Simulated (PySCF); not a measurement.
# AlBr⁺: changing the method

What do other methods print for AlBr⁺?

Program: PySCF 2.14.0. Level of theory: each script names its method and basis. These are calculated values, not measurements.

7 further runs of the same task are left out: 7 that didn't finish.

## (1) Starting geometry

AlBr⁺: 2 atoms, charge 1, spin multiplicity 2.

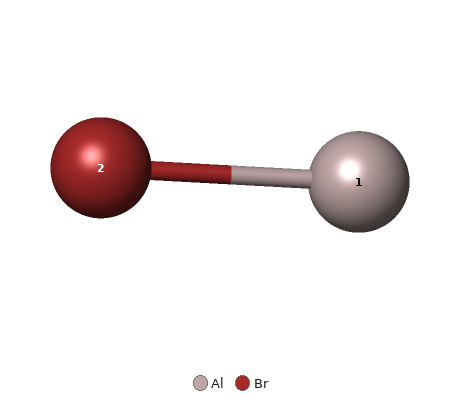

As it starts; aluminium light grey, bromine red; atoms are numbered from 1 in the order of the file.

## (2) The run that the others are compared with

input.py reads:

```python
from pyscf import gto, dft

mol = gto.M(
    atom='Al 0 0 0; Br 0 0 2.772',
    basis='lanl2dz',
    ecp={'Al': 'lanl2dz', 'Br': 'lanl2dz'},
    charge=1,
    spin=1,
    verbose=4,
)
mf = dft.ROKS(mol, xc='o3lyp')
mf = mf.newton()
mf.kernel()
mf.dip_moment()
print('orbital energies (hartree):', mf.mo_energy[..., max(0, mol.nelec[1]-3):mol.nelec[0]+3].round(4))
```

On the command line:

```bash
OMP_NUM_THREADS=1 python input.py
```

What it wrote:

```text
PySCF version 2.14.0

[INPUT] verbose = 4
[INPUT] num. atoms = 2
[INPUT] num. electrons = 9
[INPUT] charge = 1
[INPUT] spin (= nelec alpha-beta = 2S) = 1
[INPUT] symmetry False subgroup None
[INPUT] Mole.unit = angstrom
[INPUT] Symbol           X                Y                Z      unit          X                Y                Z       unit  Magmom
[INPUT]  1 Al     0.000000000000   0.000000000000   0.000000000000 AA    0.000000000000   0.000000000000   0.000000000000 Bohr   0.0
[INPUT]  2 Br     0.000000000000   0.000000000000   2.772000000000 AA    0.000000000000   0.000000000000   5.238320817294 Bohr   0.0

nuclear repulsion = 4.00891826454546
number of shells = 8
number of NR pGTOs = 24
number of NR cGTOs = 16
basis = lanl2dz
ecp = {'Al': 'lanl2dz', 'Br': 'lanl2dz'}

******** <class 'pyscf.soscf.newton_ah.SecondOrderROKS'> ********
method = SecondOrderROKS
initial guess = minao
damping factor = 0
level_shift factor = 0
DIIS = <class 'pyscf.scf.diis.CDIIS'>
diis_start_cycle = 1
diis_space = 8
diis_damp = 0
SCF conv_tol = 1e-09
SCF conv_tol_grad = None
SCF max_cycles = 50
direct_scf = True
direct_scf_tol = 1e-13
num. doubly occ = 4  num. singly occ = 1
XC library pyscf.dft.libxc version 7.0.0
    S. Lehtola, C. Steigemann, M. J.T. Oliveira, and M. A.L. Marques.,  SoftwareX 7, 1–5 (2018)
XC functionals = o3lyp
    W.-M. Hoe, A. J. Cohen, and N. C. Handy.,  Chem. Phys. Lett. 341, 319–328 (2001)
    A. J. Cohen and N. C. Handy.,  Mol. Phys. 99, 607 (2001)
radial grids:
    Treutler-Ahlrichs [JCP 102, 346 (1995); DOI:10.1063/1.469408] (M4) radial grids

becke partition: Becke, JCP 88, 2547 (1988); DOI:10.1063/1.454033
pruning grids: <function nwchem_prune>
grids dens level: 3
symmetrized grids: False
atomic radii adjust function: <function treutler_atomic_radii_adjust>
small_rho_cutoff = 0
******** <class 'pyscf.dft.roks.ROKS'> Newton solver flags ********
SCF tol = 1e-09
conv_tol_grad = None
max. SCF cycles = 50
direct_scf = True
direct_scf_tol = 1e-13
max_cycle_inner = 12
max_stepsize = 0.05
ah_start_tol = 1e+09
ah_level_shift = 0
ah_conv_tol = 1e-12
ah_lindep = 1e-14
ah_start_cycle = 1
ah_max_cycle = 40
ah_grad_trust_region = 2.5
kf_interval = 4
kf_trust_region = 5
canonicalization = True
Set conv_tol_grad to 3.16228e-05
tot grids = 39608
  HOMO = -0.0454357416441737  LUMO = 0.0126468521770015  gap/eV = 1.58051
Initial guess E= -13.6031664013957  |g|= 1.45762
macro= 0  E= -14.7299313075389  delta_E= -1.12676  |g|= 0.503562  3 KF 16 JK
macro= 1  E= -14.8483831292697  delta_E= -0.118452  |g|= 0.094444  3 KF 12 JK
macro= 2  E= -14.8552277644001  delta_E= -0.00684464  |g|= 0.0128679  3 KF 9 JK
macro= 3  E= -14.8552377302458  delta_E= -9.96585e-06  |g|= 0.000171256  2 KF 9 JK
macro= 4  E= -14.855237730255  delta_E= -9.20863e-12  |g|= 1.11331e-05  1 KF 2 JK
Canonicalize SCF orbitals
macro X = 5  E=-14.855237730255  |g|= 1.11331e-05  total 13 KF 54 JK
converged SCF energy = -14.855237730255

WARN: System has nonzero charge 1; the dipole moment is origin-dependent.
Location of origin: [0. 0. 0.]

Dipole moment(X, Y, Z, Debye): -0.00000,  0.00000,  0.51138
orbital energies (hartree): [-0.5963 -0.4848 -0.4848 -0.485  -0.3277 -0.3277 -0.2768]
```

Wall time 2.7 s (1 thread of Arm Neoverse V2, shared host); peak memory 0.19 GiB.

Base result: E(SCF) = -14.855238 Eh, 5 macro-iterations.

The bond length is a typed value, not an optimised one. The dipole of an ion depends on the origin.

## (3) Population analysis

Edit 1 changes step after the SCF: none → analyze.

Changes to input.py since step 2:

```diff
@@ -13,2 +13,3 @@
 mf.kernel()
+mf.mulliken_pop()
 mf.dip_moment()
```

On the command line:

```bash
OMP_NUM_THREADS=1 python input.py
```

What it wrote:

```text
PySCF version 2.14.0

[INPUT] verbose = 4
[INPUT] num. atoms = 2
[INPUT] num. electrons = 9
[INPUT] charge = 1
[INPUT] spin (= nelec alpha-beta = 2S) = 1
[INPUT] symmetry False subgroup None
[INPUT] Mole.unit = angstrom
[INPUT] Symbol           X                Y                Z      unit          X                Y                Z       unit  Magmom
[INPUT]  1 Al     0.000000000000   0.000000000000   0.000000000000 AA    0.000000000000   0.000000000000   0.000000000000 Bohr   0.0
[INPUT]  2 Br     0.000000000000   0.000000000000   2.772000000000 AA    0.000000000000   0.000000000000   5.238320817294 Bohr   0.0

nuclear repulsion = 4.00891826454546
number of shells = 8
number of NR pGTOs = 24
number of NR cGTOs = 16
basis = lanl2dz
ecp = {'Al': 'lanl2dz', 'Br': 'lanl2dz'}

******** <class 'pyscf.soscf.newton_ah.SecondOrderROKS'> ********
method = SecondOrderROKS
initial guess = minao
damping factor = 0
level_shift factor = 0
DIIS = <class 'pyscf.scf.diis.CDIIS'>
diis_start_cycle = 1
diis_space = 8
diis_damp = 0
SCF conv_tol = 1e-09
SCF conv_tol_grad = None
SCF max_cycles = 50
direct_scf = True
direct_scf_tol = 1e-13
num. doubly occ = 4  num. singly occ = 1
XC library pyscf.dft.libxc version 7.0.0
    S. Lehtola, C. Steigemann, M. J.T. Oliveira, and M. A.L. Marques.,  SoftwareX 7, 1–5 (2018)
XC functionals = o3lyp
    W.-M. Hoe, A. J. Cohen, and N. C. Handy.,  Chem. Phys. Lett. 341, 319–328 (2001)
    A. J. Cohen and N. C. Handy.,  Mol. Phys. 99, 607 (2001)
radial grids:
    Treutler-Ahlrichs [JCP 102, 346 (1995); DOI:10.1063/1.469408] (M4) radial grids

becke partition: Becke, JCP 88, 2547 (1988); DOI:10.1063/1.454033
pruning grids: <function nwchem_prune>
grids dens level: 3
symmetrized grids: False
atomic radii adjust function: <function treutler_atomic_radii_adjust>
small_rho_cutoff = 0
******** <class 'pyscf.dft.roks.ROKS'> Newton solver flags ********
SCF tol = 1e-09
conv_tol_grad = None
max. SCF cycles = 50
direct_scf = True
direct_scf_tol = 1e-13
max_cycle_inner = 12
max_stepsize = 0.05
ah_start_tol = 1e+09
ah_level_shift = 0
ah_conv_tol = 1e-12
ah_lindep = 1e-14
ah_start_cycle = 1
ah_max_cycle = 40
ah_grad_trust_region = 2.5
kf_interval = 4
kf_trust_region = 5
canonicalization = True
Set conv_tol_grad to 3.16228e-05
tot grids = 39608
  HOMO = -0.0454357416441737  LUMO = 0.0126468521770015  gap/eV = 1.58051
Initial guess E= -13.6031664013957  |g|= 1.45762
macro= 0  E= -14.7299313075389  delta_E= -1.12676  |g|= 0.503562  3 KF 16 JK
macro= 1  E= -14.8483831292697  delta_E= -0.118452  |g|= 0.094444  3 KF 12 JK
macro= 2  E= -14.8552277644001  delta_E= -0.00684464  |g|= 0.0128679  3 KF 9 JK
macro= 3  E= -14.8552377302458  delta_E= -9.96585e-06  |g|= 0.000171256  2 KF 9 JK
macro= 4  E= -14.855237730255  delta_E= -9.20863e-12  |g|= 1.11331e-05  1 KF 2 JK
Canonicalize SCF orbitals
macro X = 5  E=-14.855237730255  |g|= 1.11331e-05  total 13 KF 54 JK
converged SCF energy = -14.855237730255
 ** Mulliken pop  **
pop of  0 Al 3s           0.88870
pop of  0 Al 4s           0.82057
pop of  0 Al 3px          0.03666
pop of  0 Al 3py          0.03666
pop of  0 Al 3pz          0.16837
pop of  0 Al 4px          0.03404
pop of  0 Al 4py          0.03404
pop of  0 Al 4pz          0.01409
pop of  1 Br 4s           0.49063
pop of  1 Br 5s           1.51428
pop of  1 Br 4px          1.03851
pop of  1 Br 4py          1.03851
pop of  1 Br 4pz          0.60238
pop of  1 Br 5px          0.89080
pop of  1 Br 5py          0.89080
pop of  1 Br 5pz          0.50097
 ** Mulliken atomic charges  **
charge of    0Al =      0.96687
charge of    1Br =      0.03313

WARN: System has nonzero charge 1; the dipole moment is origin-dependent.
Location of origin: [0. 0. 0.]

Dipole moment(X, Y, Z, Debye): -0.00000,  0.00000,  0.51138
orbital energies (hartree): [-0.5963 -0.4848 -0.4848 -0.485  -0.3277 -0.3277 -0.2768]
```

It took 2.7 s on 1 thread of Arm Neoverse V2, shared host; peak memory 0.19 GiB.

Outcome: E(SCF) = -14.855238 Eh (no change), 5 macro-iterations.

## (4) Revpbe

Edit 2 changes functional: o3lyp → revpbe.

Changes to input.py since step 2:

```diff
@@ -10,3 +10,3 @@
 )
-mf = dft.ROKS(mol, xc='o3lyp')
+mf = dft.ROKS(mol, xc='revpbe')
 mf = mf.newton()
```

On the command line:

```bash
OMP_NUM_THREADS=1 python input.py
```

What it wrote:

```text
PySCF version 2.14.0

[INPUT] verbose = 4
[INPUT] num. atoms = 2
[INPUT] num. electrons = 9
[INPUT] charge = 1
[INPUT] spin (= nelec alpha-beta = 2S) = 1
[INPUT] symmetry False subgroup None
[INPUT] Mole.unit = angstrom
[INPUT] Symbol           X                Y                Z      unit          X                Y                Z       unit  Magmom
[INPUT]  1 Al     0.000000000000   0.000000000000   0.000000000000 AA    0.000000000000   0.000000000000   0.000000000000 Bohr   0.0
[INPUT]  2 Br     0.000000000000   0.000000000000   2.772000000000 AA    0.000000000000   0.000000000000   5.238320817294 Bohr   0.0

nuclear repulsion = 4.00891826454546
number of shells = 8
number of NR pGTOs = 24
number of NR cGTOs = 16
basis = lanl2dz
ecp = {'Al': 'lanl2dz', 'Br': 'lanl2dz'}

******** <class 'pyscf.soscf.newton_ah.SecondOrderROKS'> ********
method = SecondOrderROKS
initial guess = minao
damping factor = 0
level_shift factor = 0
DIIS = <class 'pyscf.scf.diis.CDIIS'>
diis_start_cycle = 1
diis_space = 8
diis_damp = 0
SCF conv_tol = 1e-09
SCF conv_tol_grad = None
SCF max_cycles = 50
direct_scf = True
direct_scf_tol = 1e-13
num. doubly occ = 4  num. singly occ = 1
XC library pyscf.dft.libxc version 7.0.0
    S. Lehtola, C. Steigemann, M. J.T. Oliveira, and M. A.L. Marques.,  SoftwareX 7, 1–5 (2018)
XC functionals = revpbe
    Y. Zhang and W. Yang.,  Phys. Rev. Lett. 80, 890 (1998)
    J. P. Perdew, K. Burke, and M. Ernzerhof.,  Phys. Rev. Lett. 77, 3865 (1996)
    J. P. Perdew, K. Burke, and M. Ernzerhof.,  Phys. Rev. Lett. 78, 1396 (1997)
radial grids:
    Treutler-Ahlrichs [JCP 102, 346 (1995); DOI:10.1063/1.469408] (M4) radial grids

becke partition: Becke, JCP 88, 2547 (1988); DOI:10.1063/1.454033
pruning grids: <function nwchem_prune>
grids dens level: 3
symmetrized grids: False
atomic radii adjust function: <function treutler_atomic_radii_adjust>
small_rho_cutoff = 0
******** <class 'pyscf.dft.roks.ROKS'> Newton solver flags ********
SCF tol = 1e-09
conv_tol_grad = None
max. SCF cycles = 50
direct_scf = True
direct_scf_tol = 1e-13
max_cycle_inner = 12
max_stepsize = 0.05
ah_start_tol = 1e+09
ah_level_shift = 0
ah_conv_tol = 1e-12
ah_lindep = 1e-14
ah_start_cycle = 1
ah_max_cycle = 40
ah_grad_trust_region = 2.5
kf_interval = 4
kf_trust_region = 5
canonicalization = True
Set conv_tol_grad to 3.16228e-05
tot grids = 39608
  HOMO = -0.0355469980277011  LUMO = 0.024371623868789  gap/eV = 1.63047
Initial guess E= -12.7507647172347  |g|= 1.74857
macro= 0  E= -14.5400274292428  delta_E= -1.78926  |g|= 0.53055  3 KF 16 JK
macro= 1  E= -14.8552051462387  delta_E= -0.315178  |g|= 0.176647  3 KF 18 JK
macro= 2  E= -14.8689728177315  delta_E= -0.0137677  |g|= 0.0139164  3 KF 9 JK
macro= 3  E= -14.8689751961821  delta_E= -2.37845e-06  |g|= 7.83292e-05  2 KF 9 JK
macro= 4  E= -14.8689751961844  delta_E= -2.27729e-12  |g|= 4.95764e-06  1 KF 2 JK
Canonicalize SCF orbitals
macro X = 5  E=-14.8689751961844  |g|= 4.95764e-06  total 13 KF 60 JK
converged SCF energy = -14.8689751961844

WARN: System has nonzero charge 1; the dipole moment is origin-dependent.
Location of origin: [0. 0. 0.]

Dipole moment(X, Y, Z, Debye):  0.00000, -0.00000,  0.65017
orbital energies (hartree): [-0.5821 -0.4663 -0.4663 -0.4843 -0.3428 -0.3428 -0.2922]
```

Wall time 2.6 s (1 thread of Arm Neoverse V2, shared host).

Outcome: E(SCF) = -14.868975 Eh, 5 macro-iterations.

(Continued in part 2 of 2.)
